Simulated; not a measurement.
# A series of single points on ZrB

System: ZrB (Fm-3m, 2 atoms in the cell).
Method: Kohn-Sham DFT of a periodic cell, LDA, built-in PAW, no spin polarisation.

The 6 runs differ only in the geometry, by an even scaling of the cell at fixed fractional positions. The structure derives from an entry of the Crystallography Open Database.

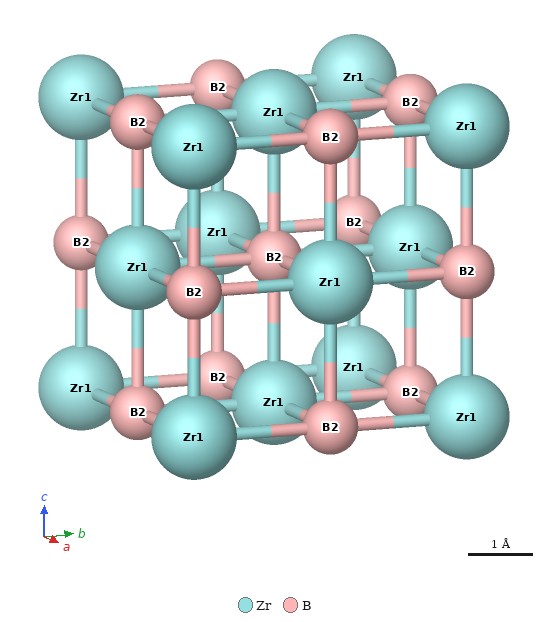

Figure 1. The structure of run 4 (ball-and-stick view of the cell 4 times as large as that of the calculation, set on its symmetry axes, seen slightly off an axis; atoms are numbered from 1 in the order of the input).

### Input of run 4
```yaml
crystal:
  lattice:
    - [0.0, 2.325, 2.325]
    - [2.325, 0.0, 2.325]
    - [2.325, 2.325, 0.0]
  atoms:
    - { symbol: Zr, position: [0.0, 0.0, 0.0] }
    - { symbol: B, position: [0.5, 0.5, 0.5] }
hamiltonian:
  xc: lda
  pseudopotentials: { kind: paw }
kpoints:
  mp_grid: { grid: [10, 10, 10] }
scf:
  occupations: { method: fermi_dirac, width: 0.05 }
output:
  forces: true
  stress: true
  eigenvalues: true
```

Command:
```bash
dft run input.yaml --threads 2 --pin off --max-ram 5632MiB --backend cpu --events-out ev --progress --plain --runs-dir out
```

Run 3 differs from it as follows:
```diff
-    - [0.0, 2.325, 2.325]
-    - [2.325, 0.0, 2.325]
-    - [2.325, 2.325, 0.0]
+    - [0.0, 2.309395503, 2.309395503]
+    - [2.309395503, 0.0, 2.309395503]
+    - [2.309395503, 2.309395503, 0.0]
```

### Results, with one run withheld

| run | volume per atom (Å³) | free energy per atom, from the lowest run given (meV) | pressure (GPa) |
| --- | --- | --- | --- |
| 1 | 11.814 | 242.70 | 43.41 |
| 2 | 12.065 | 179.85 | 36.79 |
| 3 | 12.317 | ? | ? |
| 4 | 12.568 | 83.30 | 25.08 |
| 5 | 12.819 | 48.05 | 19.94 |
| 6 | 13.322 | 0.00 | 10.95 |

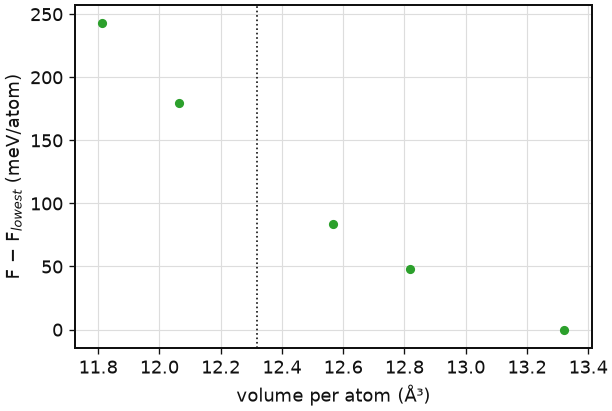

Figure 2. Free energy per atom of the runs given; the dotted line marks run 3.

What should run 3 give?

A cubic polynomial in V^(−2/3) (the Birch–Murnaghan form), fitted to the 5 runs given, misses them by at most 0.03 meV per atom. With x = V^(−2/3) − 0.18568 Å⁻², it reads F = 94.501 + 16747 x + 5.8239e+05 x² − 4.0092e+05 x³ (meV per atom). At run 3 it gives 126.87 meV per atom, and the run itself gives 126.98. The slope of the fit gives a pressure −dF/dV of 30.67 GPa there, and the run prints 30.68 GPa. The fit has no minimum inside this range.

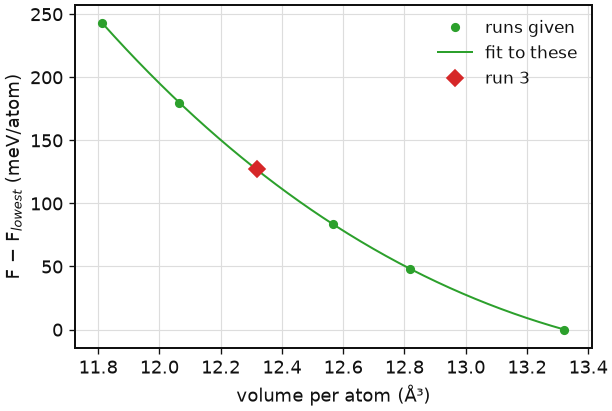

Figure 3. The fit and the withheld run.

### Output, shortened to warnings, some set-up lines, iterations and results (run 3)
```
Basis set: ecut = 420 eV, 531 PW (Γ)
Symmetry: 48 space group operations
k-points: 47 of 1000
Initial density: superposition of atomic densities (neutral atoms: chi_scale 0, normalization atom), corrected by the library's trained network
[...]
SCF iter   1: F=—  HF=-4227.702637 eV  |F-HF|=—  |Δ(HF+E_count)|=         —  Δρ=6.65e-3  dr2=7.02e-3  ethr=1.77e-3  ⟨swp⟩=5.1  Hψ=2840  notcnv=0
SCF iter   2: F=—  HF=-4227.701017 eV  |F-HF|=—  |Δ(HF+E_count)|=   1.62e-3  Δρ=2.97e-3  dr2=8.68e-4  ethr=4.68e-5  ⟨swp⟩=1.4  Hψ=977  notcnv=0  defer=3
SCF iter   3: F=—  HF=-4227.700857 eV  |F-HF|=—  |Δ(HF+E_count)|=   1.60e-4  Δρ=1.23e-3  dr2=1.83e-4  ethr=5.78e-6  ⟨swp⟩=2.0  Hψ=677  notcnv=0  defer=3
SCF iter   4: F=—  HF=-4227.700823 eV  |F-HF|=—  |Δ(HF+E_count)|=   3.31e-5  Δρ=9.12e-5  dr2=8.48e-7  ethr=1.22e-6  ⟨swp⟩=2.5  Hψ=792  notcnv=0  defer=3
SCF iter   5: F=—  HF=-4227.700824 eV  |F-HF|=—  |Δ(HF+E_count)|=   3.85e-7  Δρ=2.68e-5  dr2=7.26e-8  ethr=5.65e-9  ⟨swp⟩=2.3  Hψ=846  notcnv=0  defer=3
SCF iter   6: F=-4227.700824 eV  HF=-4227.700824 eV  |F-HF|=4.82e-11  |Δ(HF+E_count)|=   7.73e-9  Δρ=1.43e-6  dr2=1.74e-10  ethr=4.84e-10  ⟨swp⟩=2.9  Hψ=1816  notcnv=0
SCF 1 converged in 6 iterations: F = -4227.700824 eV  dr2 = 1.74e-10
SCF converged after 6 iterations
Free energy (F): -4227.700824 eV
Harris-Foulkes:  -4227.700824 eV  (|F-HF|=4.82e-11)
Internal energy: -4227.692867 eV  (E = F + TS)
E sigma→0 (E₀):  -4227.696846 eV
Entropy (-TS):   -0.007957 eV (-3.978 meV/atom)
Fermi energy:    14.614432 eV
--- Per-component energies (eV) ---
  E_band       = -39.427803
  E_kinetic    = 390.341447
  E_local      = -557.223331  (includes V_loc(G=0)·N_el)
  E_nonlocal   = 97.620160
  E_hartree    = 175.122292
  E_xc         = -195.997258
  E_vxc        = -233.256276  (∫ρ·V_xc dr)
  E_paw        = -2922.186019  (= ΣΔE_a)
  E_vpaw       = -87.154194  (= ΣTr[D̂ρ^β])
  E_aug_tail   = 0.000016  (compensation charges beyond the density's cutoff)
  E_ewald      = -1215.786410
  E_core_change = 0.416235  (= ΣΔE_core)
  E_smearing   = -0.007957  (= −TS)
  E_closure    = 0.000000  (closes the sum)
  Σ components = -4227.700824   (vs F -4227.700824, Δ=0.00e0)
--- Forces (eV/Å), atoms counted from 1 ---
  atom   1  Zr    -0.00000000     0.00000000     0.00000000
  atom   2  B      0.00000000    -0.00000000     0.00000000
  max |Σ_I F_I| component: 3.45e-31 eV/Å
--- Stress (GPa, compression-positive) ---
       30.684769       0.000000       0.000000
        0.000000      30.684769      -0.000000
       -0.000000      -0.000000      30.684769
  P = ⅓ Tr σ = 30.6848 GPa (306.848 kbar)
```

Cost: 6 timed runs behind this (LDA single point; inputs of 2 atoms) took 0.55 to 0.71 s of wall time each (median 0.56 s), on 2 threads of Intel Xeon Platinum 8488C (Sapphire Rapids). The hosts were shared, and the program was a development build.
